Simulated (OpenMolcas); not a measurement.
# A workflow on Si2H4ClF (SMILES F[SiH]([SiH3])Cl), part 3 of 3

OpenMolcas 26.06. The steps go on from the part before.

## (6) The energy along one coordinate at MC-PDFT[tPBE](2,2)/ANO-R1 (sfX2C, RICD fitting) (run 5)

Contents of step5.input:

```
>>> COPY $CurrDir/step2.RasOrb $Project.RasOrb
>>> ForEach K in (1, 2, 3, 4, 5, 6, 7, 8, 9)

&GATEWAY
  COORD = $CurrDir/point$K.xyz
  BASIS = ANO-R1
  GROUP = NoSym
  RICD

&SEWARD

&RASSCF
  FILEORB = $Project.RasOrb
  SPIN = 1
  NACTEL = 2 0 0
  INACTIVE = 28
  RAS2 = 2
  ORBLISTING = Nothing
  ORBAPPEAR = Compact

&MCPDFT
  KSDFT = T:PBE
>>> EndDo
```

The run is started by

```bash
$ export MOLCAS_MEM=1860
$ pymolcas step5.input > step5.log
```

Standard output:

```text
--- Start Module: gateway ---

                                              &GATEWAY

                       available to each process: 1.9 GB of memory, 1 thread

++    Symmetry information:
      ---------------------

                    Character Table for C1

                             E
                    a        1  x, y, xy, Rz, z, xz, Ry, yz, Rx, I
--

++    Basis set information:
      ----------------------

      Basis set label: F.ANO-R...3S2P1D.

      Electronic valence basis set:
      ------------------
      Associated Effective Charge   9.000000 au
      Associated Actual Charge      9.000000 au
      Nuclear Model: Finite nucleus - Gaussian distribution
        Gaussian exponent, Xi/bohr**(-2):  5.35469E+08

      Shell  nPrim  nBasis  Cartesian Spherical Contaminant
         s      13       3        X
         p       8       2        X
         d       4       1                 X

      Basis set label: SI.ANO-R...4S3P1D.

      Electronic valence basis set:
      ------------------
      Associated Effective Charge  14.000000 au
      Associated Actual Charge     14.000000 au
      Nuclear Model: Finite nucleus - Gaussian distribution
        Gaussian exponent, Xi/bohr**(-2):  4.34677E+08

      Shell  nPrim  nBasis  Cartesian Spherical Contaminant
         s      16       4        X
         p      11       3        X
         d       7       1                 X

      Basis set label: CL.ANO-R...4S3P1D.

      Electronic valence basis set:
      ------------------
      Associated Effective Charge  17.000000 au
      Associated Actual Charge     17.000000 au
      Nuclear Model: Finite nucleus - Gaussian distribution
        Gaussian exponent, Xi/bohr**(-2):  3.84638E+08

      Shell  nPrim  nBasis  Cartesian Spherical Contaminant
         s      17       4        X
         p      11       3        X
         d       7       1                 X

      Basis set label: H.ANO-R...2S1P.

      Electronic valence basis set:
      ------------------
      Associated Effective Charge   1.000000 au
      Associated Actual Charge      1.000000 au
      Nuclear Model: Finite nucleus - Gaussian distribution
        Gaussian exponent, Xi/bohr**(-2):  2.12482E+09

      Shell  nPrim  nBasis  Cartesian Spherical Contaminant
         s       7       2        X
         p       4       1        X
--

++    Molecular structure info:
      -------------------------

                    ************************************************
                    **** Cartesian Coordinates / bohr, angstrom ****
                    ************************************************

     Center  Label                x              y              z                     x              y              z
        1      F1              -2.326062       3.554934       0.167485             -1.230899       1.881190       0.088629
        2      SI2             -0.538192       1.695443      -1.398909             -0.284799       0.897190      -0.740271
        3      SI3              1.203946      -1.339079       1.301509              0.637101      -0.708610       0.688729
[... 4 lines of this table left out ...]
        8      H8              -0.866438      -2.815144       2.488824             -0.458499      -1.489710       1.317029

                    ***************************************
                    *    InterNuclear Distances / bohr    *
                    ***************************************

               1 F1            2 SI2           3 SI3           4 CL4           5 H5            6 H6
    1 F1       0.000000
    2 SI2      3.017909        0.000000
    3 SI3      6.139897        4.419913        0.000000
    4 CL4      5.592959        3.871564        6.757425        0.000000
    5 H5       4.465469        2.519005        5.952147        5.208597        0.000000
    6 H6       6.981904        5.994954        2.809096        9.154752        6.928257        0.000000
    7 H7       8.386024        5.934694        2.807979        7.367907        6.840828        4.586880
    8 H8       6.935201        5.963859        2.806238        7.331147        8.093989        4.597054

               7 H7            8 H8
    7 H7       0.000000
    8 H8       4.595057        0.000000

                    *******************************************
                    *    InterNuclear Distances / angstrom    *
                    *******************************************

               1 F1            2 SI2           3 SI3           4 CL4           5 H5            6 H6
    1 F1       0.000000
    2 SI2      1.597009        0.000000
    3 SI3      3.249093        2.338917        0.000000
    4 CL4      2.959667        2.048743        3.575875        0.000000
    5 H5       2.363024        1.333000        3.149741        2.756271        0.000000
    6 H6       3.694664        3.172393        1.486510        4.844486        3.666276        0.000000
    7 H7       4.437693        3.140505        1.485918        3.898929        3.620010        2.427272
    8 H8       3.669950        3.155938        1.484997        3.879476        4.283155        2.432656

               7 H7            8 H8
    7 H7       0.000000
    8 H8       2.431599        0.000000

                    **************************************
                    *    Valence Bond Angles / degree    *
                    **************************************
                          Atom centers                 Phi
                      6 H6       3 SI3      7 H7       109.49
                      6 H6       3 SI3      8 H8       109.90
                      7 H7       3 SI3      8 H8       109.86
--

[... 138 lines left out ...]
      Convergence after 10 iterations
[... 12 lines left out ...]
      conf/sym  11     Coeff  Weight
[... 14 lines left out ...]
      RASSCF energy for state  1                  -1142.01962721
[... 42 lines left out ...]
      Dipole Moment (debye):
[... 115 lines left out ...]
      Wave function energy weight                0.00
[... 264 lines left out ...]
      Nuclear repulsion energy =  276.20695505
[... 90 lines left out ...]
      printout of CI-coefficients larger than  0.05 for root  1
[... 9 lines left out ...]
      *                                                    Final results                                                     *
[... 19 lines left out ...]
::    RASSCF root number  1 Total energy:  -1142.02957077
[... 89 lines left out ...]
      Spin density orbitals for root   1 are written to the SPDORB.1 file
[... 117 lines left out ...]
      Total MCPDFT energy for state   1                                 -1143.70801034
[... 282 lines left out ...]
      Convergence after  9 iterations
[... 12 lines left out ...]
      conf/sym  11     Coeff  Weight
[... 14 lines left out ...]
      RASSCF energy for state  1                  -1142.02409921
[... 42 lines left out ...]
      Dipole Moment (debye):
[... 115 lines left out ...]
      Wave function energy weight                0.00
[... 264 lines left out ...]
      Nuclear repulsion energy =  274.50513113
[... 90 lines left out ...]
      printout of CI-coefficients larger than  0.05 for root  1
[... 9 lines left out ...]
      *                                                    Final results                                                     *
[... 19 lines left out ...]
::    RASSCF root number  1 Total energy:  -1142.00311522
[... 88 lines left out ...]
      Spin density orbitals for root   1 are written to the SPDORB.1 file
[... 117 lines left out ...]
      Total MCPDFT energy for state   1                                 -1143.68244751
[... 282 lines left out ...]
      Convergence after 10 iterations
[... 12 lines left out ...]
      conf/sym  11     Coeff  Weight
[... 14 lines left out ...]
      RASSCF energy for state  1                  -1141.96965767
[... 42 lines left out ...]
      Dipole Moment (debye):
[... 119 lines left out ...]
      Wave function energy weight                0.00
[... 264 lines left out ...]
      Nuclear repulsion energy =  272.40856172
[... 90 lines left out ...]
      printout of CI-coefficients larger than  0.05 for root  1
[... 9 lines left out ...]
      *                                                    Final results                                                     *
[... 19 lines left out ...]
::    RASSCF root number  1 Total energy:  -1141.93440802
[... 93 lines left out ...]
      Spin density orbitals for root   1 are written to the SPDORB.1 file
[... 117 lines left out ...]
      Total MCPDFT energy for state   1                                 -1143.61128901
[... 282 lines left out ...]
      Convergence after 10 iterations
[... 12 lines left out ...]
      conf/sym  11     Coeff  Weight
[... 14 lines left out ...]
      RASSCF energy for state  1                  -1141.90821820
[... 42 lines left out ...]
      Dipole Moment (debye):
[... 119 lines left out ...]
      Wave function energy weight                0.00
[... 264 lines left out ...]
      Nuclear repulsion energy =  270.37236824
[... 90 lines left out ...]
      printout of CI-coefficients larger than  0.05 for root  1
[... 9 lines left out ...]
      *                                                    Final results                                                     *
[... 19 lines left out ...]
::    RASSCF root number  1 Total energy:  -1141.89442998
[... 93 lines left out ...]
      Spin density orbitals for root   1 are written to the SPDORB.1 file
[... 117 lines left out ...]
      Total MCPDFT energy for state   1                                 -1143.56408572
[... 282 lines left out ...]
      Convergence after  9 iterations
[... 12 lines left out ...]
      conf/sym  11     Coeff  Weight
[... 14 lines left out ...]
      RASSCF energy for state  1                  -1141.89031100
[... 42 lines left out ...]
      Dipole Moment (debye):
[... 36 lines left out ...]
        SI3          H6             0.799  |   SI3          H7             0.799
        SI3          H8             0.796  |
      -------------------------------------------------------------------------------------
      NBO located      4.788 electrons involved in    3 bonds.
      NBO located      1.000 non-bonded electrons on atom F1
      NBO located      0.997 non-bonded electrons on atom SI2
      NBO located      1.000 non-bonded electrons on atom SI2
      NBO located      0.999 non-bonded electrons on atom SI2
      NBO located      0.999 non-bonded electrons on atom SI2
      NBO located      0.999 non-bonded electrons on atom SI2
      NBO located      0.975 non-bonded electrons on atom SI3
      NBO located      1.000 non-bonded electrons on atom SI3
      NBO located      0.999 non-bonded electrons on atom SI3
      NBO located      0.992 non-bonded electrons on atom SI3
      NBO located      0.993 non-bonded electrons on atom SI3
      NBO located      0.998 non-bonded electrons on atom CL4
      NBO located      1.000 non-bonded electrons on atom CL4
      NBO located      1.000 non-bonded electrons on atom CL4
      NBO located      1.000 non-bonded electrons on atom CL4
      NBO located      1.000 non-bonded electrons on atom CL4
      The remaining   10.549 electrons are to be considered as diffuse
--

--

      Average orbitals are written to the RASORB file
      Natural orbitals for root   1 are written to the RASORB.1 file
      Spin density orbitals for root   1 are written to the SPDORB.1 file

--- Stop Module: rasscf /rc=_RC_ALL_IS_WELL_ ---
--- Module rasscf spent 3 seconds ---

--- Start Module: mcpdft ---

                                              &MCPDFT

                       available to each process: 1.9 GB of memory, 1 thread

 ###############################################################################
 ###    WARNING: Deprecation warning: KSDF should be replaced                ###
 ###    with FUNC keyword                                                    ###
 ###############################################################################

++    Wave function specifications:
      -----------------------------

      Number of closed shell electrons          56
      Number of electrons in active shells       2
      Max number of holes in RAS1 space          0
      Max nr of electrons in RAS3 space          0
      Number of inactive orbitals               28
      Number of active orbitals                  2
      Number of secondary orbitals              58
      Spin quantum number                      0.0
      State symmetry                             1
      Number of CSFs                             3
      Number of RASSCF root(s) available         1
--

++    Orbital specifications:
      -----------------------

      Symmetry species                           1
                                                 a
      Frozen orbitals                            0
      Inactive orbitals                         28
      Active orbitals                            2
      RAS1 orbitals                              0
      RAS2 orbitals                              2
      RAS3 orbitals                              0
      Secondary orbitals                        58
      Deleted orbitals                           0
      Number of basis functions                 88
--

++    MCPDFT specifications:
      ----------------------

      Cholesky decomposition                     On
      Type of calculation                        MC-PDFT
      On-Top Functional                          T:PBE
      Exchange scaling factor                    1.00
      Correlation scaling factor                 1.00
      Wave function energy weight                0.00
--

      Numerical integration parameters
      --------------------------------
      Radial quadrature type:                         MHL
      Size of radial grid:                            75
      Lebedev angular grid:                           29
      Angular grid pruned with the crowding factor:  3.00E+00
                                 and fading factor:  6.00E+00
      Screening threshold for integral computation:   1.00E-11
      Radial quadrature accuracy:                     1.00E-25
      Maximum batch size:                             128
      AO values are stored on disk

++    DFT functional specifications:
      ------------------------------
      Using Libxc version: 6.2.2
      Please cite the following reference:
      S. Lehtola, C. Steigemann, M. J.T. Oliveira, and M. A.L. Marques.,  SoftwareX 7, 1–5 (2018) doi:10.1016/j.softx.2017.11.002

      * Perdew, Burke & Ernzerhof
        - J. P. Perdew, K. Burke, and M. Ernzerhof.,  Phys. Rev. Lett. 77, 3865 (1996) doi:10.1103/PhysRevLett.77.3865
        - J. P. Perdew, K. Burke, and M. Ernzerhof.,  Phys. Rev. Lett. 78, 1396 (1997) doi:10.1103/PhysRevLett.78.1396
      * Perdew, Burke & Ernzerhof
        - J. P. Perdew, K. Burke, and M. Ernzerhof.,  Phys. Rev. Lett. 77, 3865 (1996) doi:10.1103/PhysRevLett.77.3865
        - J. P. Perdew, K. Burke, and M. Ernzerhof.,  Phys. Rev. Lett. 78, 1396 (1997) doi:10.1103/PhysRevLett.78.1396
--
   File JOBOLD not found -- use JOBIPH.
      The MO-coefficients are taken from the file:
      JOBIPH
 Reference MC-SCF energies taken from JOBIPH

++    MC-PDFT RESULTS, STATE 0001
      ---------------------------

      MCSCF reference energy                                            -1141.89031100

      Integrated total density:                                                 58.000
      Integrated alpha density before functional transformation:                29.000
      Integrated  beta density before functional transformation:                29.000
      Integrated alpha density  after functional transformation:                29.979
      Integrated  beta density  after functional transformation:                28.021
      Integrated alpha tau     before functional transformation:                 0.000
      Integrated  beta tau     before functional transformation:                 0.000
      Integrated alpha tau      after functional transformation:                 0.000
      Integrated  beta tau      after functional transformation:                 0.000
      NOTE:
      Densities after transformation are intermediate quantities
      and should not be interpreted as real spin densities

      Exchange energy scaling factor                                          1.000000
      Correlation energy scaling factor                                       1.000000

      Integrated alpha exchange energy                                      -40.224510
      Integrated beta  exchange energy                                      -39.532791
      Integrated  correlation   energy                                       -2.104168

      Nuclear Repulsion energy                                            269.23759164
      CASSCF contribution energy                                        -1061.69830542
      On-top energy                                                       -81.86146944

      Total MCPDFT energy for state   1                                 -1143.55977486
--

::    MCPDFT root number  1 Total energy:  -1143.55977486

--- Stop Module: mcpdft /rc=_RC_ALL_IS_WELL_ ---
--- Module mcpdft spent 1 second ---

>>> END FOREACH

.##################.
.# Happy landing! #.
.##################.

    Timing: Wall=109.89 User=102.77 System=6.98
```

Wall time 1.8 min (1 thread of Intel Xeon Platinum 8259CL at 2.50GHz (Skylake/Cascade Lake), shared host); peak memory 0.09 GiB.

The scan, from its lowest point:

| H5–Si2 (Å) | energy (kJ/mol) |
| --- | --- |
| 1.333 | 26.6 |
| 1.481 | 0.0 |
| 1.630 | 13.3 |
| 1.852 | 67.1 |
| 2.148 | 155.7 |
| 2.518 | 253.9 |
| 2.963 | 333.3 |
| 3.555 | 377.9 |
| 4.444 | 389.2 |

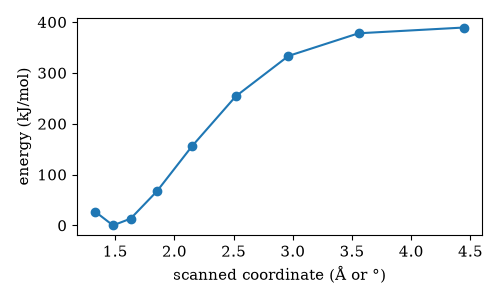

Energy along the scan.

## (7) Outcome

The summary covers parts 1 to 3.

| quantity | value |
| --- | --- |
| run 1, HF/ANO-R0: total energy | -1141.27476 Eh |
| run 1, HF/ANO-R0: dipole moment | 0.65 D |
| run 1, HF/ANO-R0: HOMO energy | -11.63 eV |
| run 1, HF/ANO-R0: LUMO energy | 2.19 eV |
| run 1, HF/ANO-R0: HOMO–LUMO gap | 13.81 eV |
| run 2, CASSCF(2,2)/ANO-R1: total energy | -1142.02957 Eh |
| run 2, CASSCF(2,2)/ANO-R1: dipole moment (CASSCF density) | 1.93 D |
| run 3, CASPT2(2,2)/ANO-R1: lowest energy of the scan | -1142.53913 Eh |
| run 4, SC-NEVPT2(2,2)/ANO-R1: lowest energy of the scan | -1142.53298 Eh |
| run 5, MC-PDFT[tPBE](2,2)/ANO-R1: lowest energy of the scan | -1143.70801 Eh |

In words: Mulliken charges (run 1, HF/ANO-R0) run from -0.30 on F1 to +0.68 on Si2; they depend strongly on the basis.
